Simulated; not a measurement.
# LiNbF6 (R-3): Cd_Li, q = 0, part 2 of 2

How does the lattice of LiNbF6 (R-3) respond to Cd_Li at charge 0, and which states lie at the filling edge? The model is a cell of 64 host atoms with 1 Li taken out and 1 Cd put in.

Plane-wave PAW DFT, PBEsol; relaxation and single points of a defect supercell.

So far: The starting structure; Relaxation, PBEsol.

## (2) Relaxation, PBEsol (continued)

Level of this step: plane-wave PAW DFT, PBEsol; relaxation of all atoms of a defect supercell.

Relaxation path:

```csv
step,energy less that of the first step (eV),largest force component (eV/Å)
1,0.0000,4.0879
2,-1.7354,1.3860
3,-2.0205,0.1426
4,-2.0421,0.1452
5,-2.1358,0.1688
6,-2.2286,0.2762
7,-2.2691,0.0753
8,-2.2723,0.0177
9,-2.2723,0.0177
```

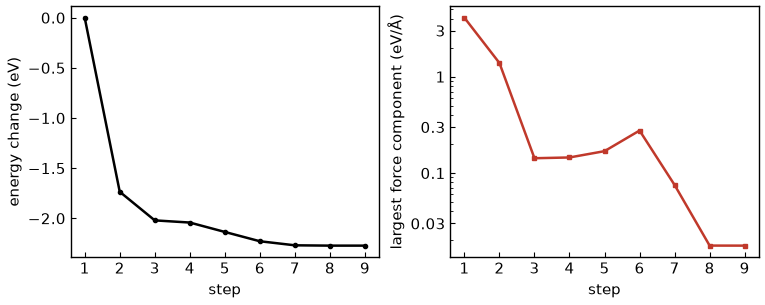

Energy and largest force along the relaxation.

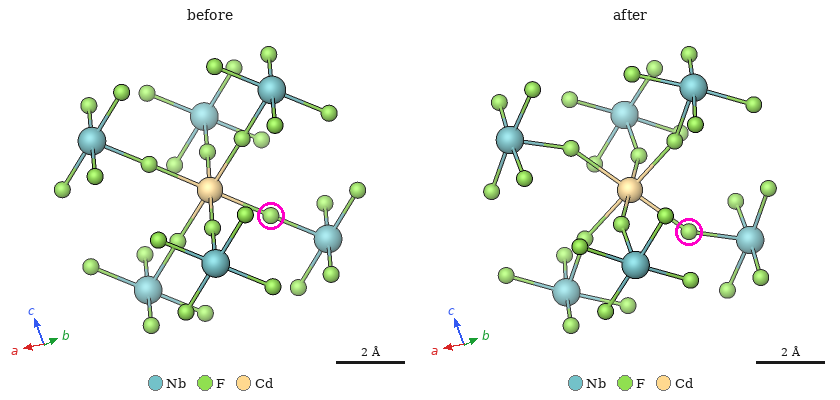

Before and after: the atoms that start within 5 Å of the centre. F16, which moves most, is ringed if it is among them.

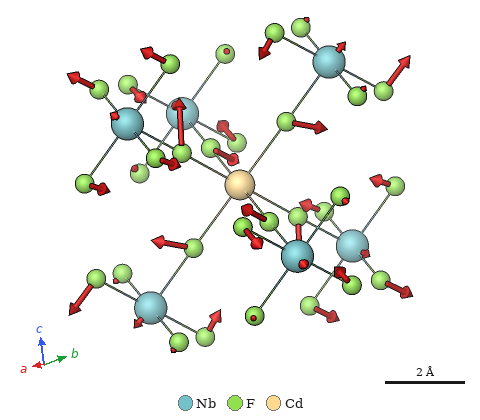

Displacements in the relaxation from the typed sites near the centre, exaggerated, the mean shift taken out; the longest in the cell stands for 0.50 Å.

The atoms that moved most (Å, from the sites as typed, ahead of the random displacement, the mean shift of all atoms taken out):

```csv
atom,dx,dy,dz,length
F16,0.154,0.469,-0.053,0.496
F13,-0.152,-0.469,0.053,0.496
F53,-0.239,-0.341,-0.036,0.418
F56,0.237,0.339,0.039,0.416
F15,-0.266,0.079,-0.309,0.415
F12,0.262,-0.081,0.308,0.412
F14,0.351,-0.117,0.150,0.399
F45,0.008,-0.319,-0.224,0.390
```

The largest force component ends at 0.0177 eV/Å, within the tolerance of 0.02 eV/Å. The energy fell by 2.27 eV, counted from the randomly displaced start.

Neighbours of Cd9 at the end:

```csv
atom,distance (Å)
F14,2.175
F11,2.176
F15,2.180
F12,2.180
F16,2.199
F13,2.200
Nb26,4.041
Nb34,4.041
Nb2,4.058
Nb58,4.059
Nb42,4.059
Nb18,4.064
F24,4.095
F21,4.100
```

## (3) Levels and charges at this geometry

The relaxed structure is kept and the sampling changed to a 2×2×2 shifted mesh. This run also reports how far each state near the gap is spread, and the spin density at the nuclei.

The sampling is now a 2×2×2 shifted mesh.

File q0_M1.point/input.yaml:

```yaml
crystal:
  checkpoint: "../q0_M1.relax.run"
  host: checkpoint
basis:
  ecutwfc: 420
  xc_grid: 2
hamiltonian:
  xc: pbesol
kpoints:
  mp_grid: { grid: [2, 2, 2], shift: [0.5, 0.5, 0.5] }
magnetization:
  spin_polarized: true
  initial_magnetization: 1
  spin_locking: { lock_magnetization: hard }
scf:
  occupations: { method: fermi_dirac, width: 0.01 }
  max_iter: 100
output:
  forces: true
  eigenvalues: true
  charged_corrections:
    epsilon: 2.11
    static_epsilon: 6.37
    defect_position: [0.25, 0.25, 0.75]
  eigenstates: { localisation: true }
  populations: true
  efg: {}
  band_densities: [{ bands: [v1, v1] }, { bands: [c1, c1] }]
  write_density: true
  write_potential: true
  volumetric_format: npy
checkpoint:
  read: "../q0_M1.relax.run"
  write: "../q0_M1.point.run"
  compress: false
  write_wavefunctions: false
  write_every: 100000
```

Started as:

```bash
$ dft run input.yaml --threads 4 --pin off --max-ram 7536MiB --backend cpu --events-out ev --progress --plain --runs-dir out
```

Numbers of over 12 decimals in the logs are rounded to 6 here.

The program printed:

```text
[...]
crystal.checkpoint: the structure is that of <dir>, a `relax` run, at its step 9: its result, under pbesol at a charge of 0 e; 64 atoms read, 0 with a starting moment; crystal.structure_sha256 for this input is
Nb, Cd: output.efg is read without spin–orbit coupling, which moves field gradients at and beside such atoms by some per cent and up to a factor of two; PAW files take it under magnetization.noncollinear and magnetization.spin_orbit
[...]
Crystal: 64 atoms, lattice volume = 972.017 Å³
Basis set: ecut = 420 eV, 18907 PW (Γ), exchange–correlation on 150×150×150 points (8 copies of the dense FFT grid, shifted against one another)
Bands: 305, of which v1, the nominal top of the filled ones, is band 241 counted from 1 (240 counted from 0)
Symmetry: 1 space group operations
[...]
k-points: 4 of 8 (time reversal used)
[...]
Starting moments: Σ|m| = 1 μB on 64 of 64 sites; this step starts from the density that it was given
[...]
SCF iter  65: F=-84053.182408 eV  HF=-84053.182408 eV  |F-HF|=2.62e-10  |Δ(HF+E_count)|=  1.46e-10  Δρ=3.73e-7 (↑3.73e-7 ↓1.02e-7)  dr2=4.46e-10  dr2_m=4.42e-10  M=1.000 μB ∫|m|=1.054 μB  ethr=1.00e-12  ⟨swp⟩=5.0  Hψ=10063  notcnv=0
SCF 1 converged in 65 iterations: F = -84053.182408 eV  dr2 = 4.46e-10
[...]
at 1 of the mixer's solves, the last at iteration 26, it left a direction of its history that read negative out of its fit and stepped the other way along it
SCF converged after 65 iterations
Stability checked in part: among states of this total moment the steps that led to this state did not find it unstable. No probe was made; neither looks for a lower state of another moment (fixed_total_moment; see scf.lower_state_search)
Magnetization: 1.0000 μB (241.0000 up, 240.0000 down)
Absolute magnetization: 1.0599 μB (∫|ρ↑−ρ↓|, with the PAW one-centre terms)
[...]
Per-site moments (μB) at R_I (Å): [(3.373609432626822e-5, 0.836500), (0.076737, 0.780514), (0.000428411, 0.786283), [... 61 left out ...]
Free energy (F): -84053.182408 eV
[...]
Internal energy: -84053.165494 eV  (E = F + TS)
E sigma→0 (E₀):  -84053.173951 eV
Entropy (-TS):   -0.016914 eV (-0.264 meV/atom)
Fermi energy:    4.776499 (↑ 4.776499, ↓ 2.087820) eV
[...]
--- Forces (eV/Å), atoms counted from 1 ---
  atom   1  Li    -0.00186777    -0.00108099    -0.00266451
  atom   2  Nb     0.00063128     0.02175942     0.03092292
  [... 6 atoms left out ...]
  atom   9  Cd    -0.00237068    -0.00317040     0.00091777
  [... 1 atom left out ...]
  atom  11  F     -0.01514175    -0.00534372    -0.00506760
  atom  12  F     -0.00199086     0.00418013     0.00011857
  atom  13  F      0.00592858    -0.01703742     0.00767912
  atom  14  F      0.01080699     0.00480801     0.00408937
  atom  15  F      0.00126798    -0.00398876     0.00116376
  atom  16  F     -0.00911296     0.01816561    -0.00565143
  [... 9 atoms left out ...]
  atom  26  Nb     0.00596468    -0.01820684     0.01095370
  [... 7 atoms left out ...]
  atom  34  Nb    -0.00411421     0.02404719    -0.02207289
  [... 23 atoms left out ...]
  atom  58  Nb    -0.00450130    -0.01909342    -0.03369437
  [... 6 atoms left out ...]
  max |Σ_I F_I| component: 6.05e-6 eV/Å
--- PAW observables at the nuclei: V_zz in 10²¹ V/m², potentials from the cell's mean, atoms counted from 1 ---
  [... 16 lines on atoms farther from the defect left out ...]
  atom   9  Cd V_zz =    +1.153372   η = 0.6239   by run symmetry: allowed
            electrostatic potential = -7699.539808 V   contact ρ = 1034297.981609 e/Å³   contact ρ_s (e/Å³): all electrons +0.576588, valence +0.572443
  [... 2 lines on atoms farther from the defect left out ...]
  atom  11  F  V_zz =    +8.742211   η = 0.0968   by run symmetry: allowed
[...]
atom  12  F  V_zz =    +8.651431   η = 0.0976   by run symmetry: allowed
[...]
atom  13  F  V_zz =    +8.366521   η = 0.1232   by run symmetry: allowed
[...]
atom  14  F  V_zz =    +8.732712   η = 0.0979   by run symmetry: allowed
[...]
atom  15  F  V_zz =    +8.648205   η = 0.1033   by run symmetry: allowed
[...]
atom  16  F  V_zz =    +8.381208   η = 0.1258   by run symmetry: allowed
[...]
atom  26  Nb V_zz =    +2.331586   η = 0.6004   by run symmetry: allowed
[...]
atom  34  Nb V_zz =    +2.320032   η = 0.4335   by run symmetry: allowed
[...]
atom  58  Nb V_zz =    +2.211550   η = 0.5335   by run symmetry: allowed
[...]
--- Band table (eV; the first three rows and the last of 8) ---
[...]
[... further k-points left out ...]
--- Löwdin populations: 64 sites ---
  site symbol       q [e]    m [muB]
     0     Li      2.2398    -0.0000
     1     Nb     11.0953     0.1329
  [... 6 atoms left out ...]
     8     Cd     18.3944     0.0043
  [... 1 atom left out ...]
    10      F      7.4838     0.0046
    11      F      7.4835     0.0044
    12      F      7.4825     0.0037
    13      F      7.4841     0.0046
    14      F      7.4837     0.0044
    15      F      7.4829     0.0038
  [... 9 atoms left out ...]
    25     Nb     11.0925     0.1210
  [... 7 atoms left out ...]
    33     Nb     11.0919     0.1179
  [... 23 atoms left out ...]
    57     Nb     11.0956     0.1348
  [... 6 atoms left out ...]
  spilling = 0.004337 (of n_electrons = 481.000000)
--- Band densities, each state counted as filled ---
  window                                       electrons  max residual (eV)  cut levels
  bands: [v1, v1]                    1.000000 + 1.000000             1.6e-4           0
  bands: [c1, c1]                    1.000000 + 1.000000             1.9e-4           0
```

Run time: 8.9 min. Hardware: 4 threads of Intel Xeon 6975P-C (Granite Rapids), shared host; peak memory 5.8 GiB.

Under PBEsol at a 2×2×2 shifted mesh the largest force component on this structure is 0.04 eV/Å.

States next to the filling edge at the first k-point, on the run's own zero (eigenstates.tsv). The participation number counts the atoms that a state is spread over, of 64; bands count from 0.

```csv
spin,band,energy (eV),occupation,participation,largest share on,share
down,234,-0.816,1.00,16.1,Cd9,0.12
down,235,-0.810,1.00,30.9,F5,0.05
down,236,-0.794,1.00,16.6,F27,0.07
down,237,-0.697,1.00,16.6,F44,0.07
down,238,-0.683,1.00,16.3,F24,0.07
down,239,-0.677,1.00,16.3,F5,0.08
down,240,4.853,0.00,6.9,Nb50,0.26
down,241,4.867,0.00,6.8,Nb10,0.27
down,242,4.871,0.00,6.8,Nb50,0.26
down,243,4.876,0.00,7.0,Nb10,0.26
down,244,4.891,0.00,7.0,Nb50,0.26
up,236,-0.806,1.00,18.2,F31,0.07
up,237,-0.697,1.00,16.6,F44,0.07
up,238,-0.682,1.00,16.3,F24,0.07
up,239,-0.677,1.00,16.3,F5,0.08
up,240,4.759,0.85,12.5,Nb42,0.14
up,241,4.784,0.32,13.7,Nb26,0.15
up,242,4.792,0.18,11.4,Nb34,0.20
up,243,4.802,0.07,12.5,Nb34,0.18
up,244,4.819,0.01,12.6,Nb26,0.17
up,245,4.823,0.01,14.7,Nb2,0.15
up,246,4.828,0.01,11.2,Nb50,0.18
```

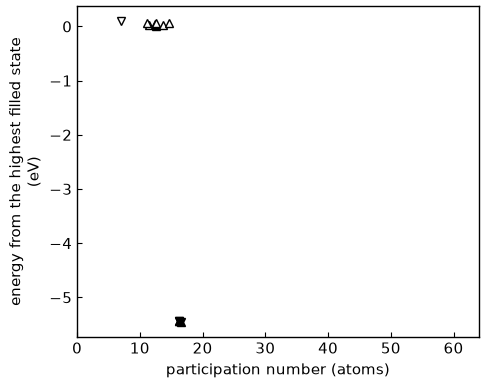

States next to the filling edge at the first k-point: energy against spread. Filled marks are occupied, open marks empty; triangles up and down are the spins.

Löwdin populations of the atoms near the centre, and their excess over far atoms of the same element, which can also hold differences between inequivalent host sites (the log counts sites from 0):

```csv
atom,distance from the centre (Å),electrons,excess
Cd9,0.01,18.394,-
F14,2.17,7.484,0.076
F12,2.17,7.484,0.076
F11,2.18,7.484,0.076
F15,2.19,7.484,0.076
F16,2.20,7.483,0.075
F13,2.20,7.483,0.075
Nb34,4.04,11.092,0.025
```

The largest moments in the atoms' spheres: Nb42 0.08, Nb18 0.08, Nb58 0.08, Nb2 0.08, Nb26 0.07, Nb34 0.07 μB.

Isotropic hyperfine couplings from the contact spin densities (Fermi contact term with core polarisation, no dipolar part), the largest:

```csv
atom,isotope,distance from the centre (Å),contact spin density (e/Å³),A (MHz)
Cd9,111Cd,0.01,0.577,-81.3
Nb42,93Nb,4.06,-0.420,-68.3
Nb18,93Nb,4.07,-0.412,-67.0
Nb58,93Nb,4.05,-0.401,-65.3
Nb2,93Nb,4.07,-0.395,-64.3
Nb26,93Nb,4.04,-0.359,-58.4
Nb34,93Nb,4.04,-0.351,-57.0
F14,19F,2.17,0.00923,5.8
F15,19F,2.19,0.00918,5.7
Nb10,93Nb,6.80,-0.0340,-5.5
```

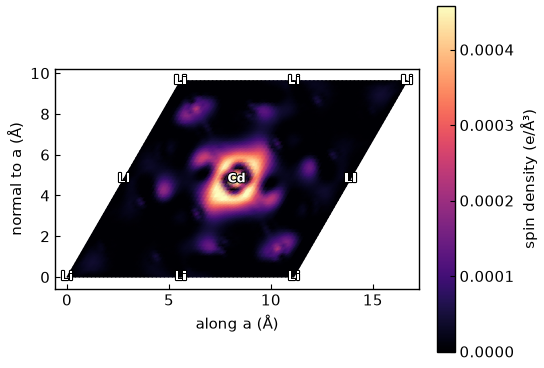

Spin density in the ac plane at fractional y = 0.250, through the centre, with atoms of Li and Cd within 0.45 Å of it.

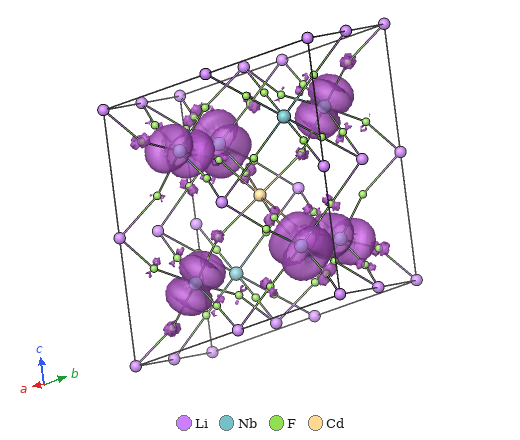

Surface of spin density = 0.0079 e/Å³, which holds about 70 % of the integral of its size. Bonds to atoms that aren't drawn are left out.

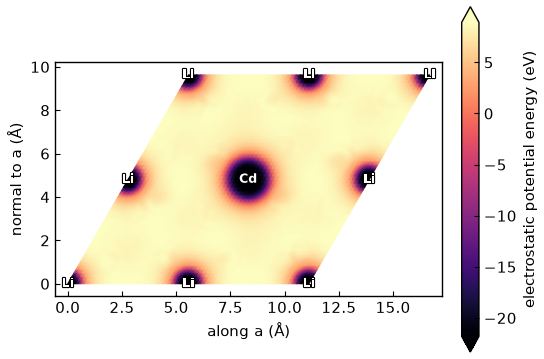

Electrostatic potential energy in the ac plane at fractional y = 0.250, through the centre, with atoms of Li and Cd within 0.45 Å of it. With pseudopotentials it is smooth inside the atoms' cores, unlike the true potential.

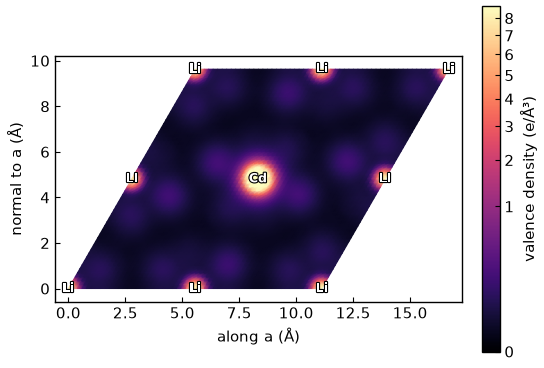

Valence density in the ac plane at fractional y = 0.250, through the centre, with atoms of Li and Cd within 0.45 Å of it. It is the smooth field of the valence electrons, not physical close to the nuclei. The colour scale is stretched toward low values.

From the caveats of place-levels on the PBEsol run of this state at a 2×2×2 shifted mesh, each cut to its opening words:

- charge 0 (1 μB): its alignment with the host at atomic sites is doubtful: the mean over the far sites moves by -0.1840 eV from their farther parts to their nearer, more than [...]

## (4) Summary of results

```
charge                                                                 : 0
total moment                                                           : 1.00 μB, locked in the input
energy gained in the first finished relaxation of this state as set up : 2.27 eV, from the randomly displaced start
largest displacement from the ideal sites                              : 0.50 Å
neighbours of Cd9                                                      : F 2.18, F 2.18, F 2.18, F 2.18, F 2.20, F 2.20 Å
move of Cd9 off its site                                               : 0.00 Å
states at the filling edge                                             : filled in part
```

**Reading.** At charge 0 the cell relaxes by 2.27 eV from its start (a figure that depends in part on that start) in its first finished relaxation; after the last one (PBEsol) atoms stand up to 0.50 Å from the ideal sites. place-levels (PBEsol) holds charge 0 at 1 μB, and puts (+1/0) at 5.22 eV above the valence top, with a gap of 5.46 eV. The energy fell by 2.272 eV from the randomly displaced start; against the sites as typed, F16 ends farthest off, by 0.50 Å, once the mean shift is taken out. Under PBEsol at a 2×2×2 shifted mesh, some levels at the filling edge are filled in part, under a smearing of 0.01 eV. Limits: PBEsol makes the gap too small and tends to spread out bound carriers; spin–orbit coupling, which can matter with heavy atoms, is left out.

[Logs are printed without paths, hosts, clocks, repeated set-up lines and the standing remarks that a program may print on its own settings, such as how far it seeks lower states.]

[Hosts, paths, dates, database ids (printed as entryN), source tags and the programs' standing remarks are cut or masked in the printed files.]

[A defect's name tells the site on which it was built; relaxed atoms can leave that site.]

[For some hosts the program warned that the k-mesh of the response run may be too coarse for force constants and the static dielectric constant; such warnings are not shown here.]
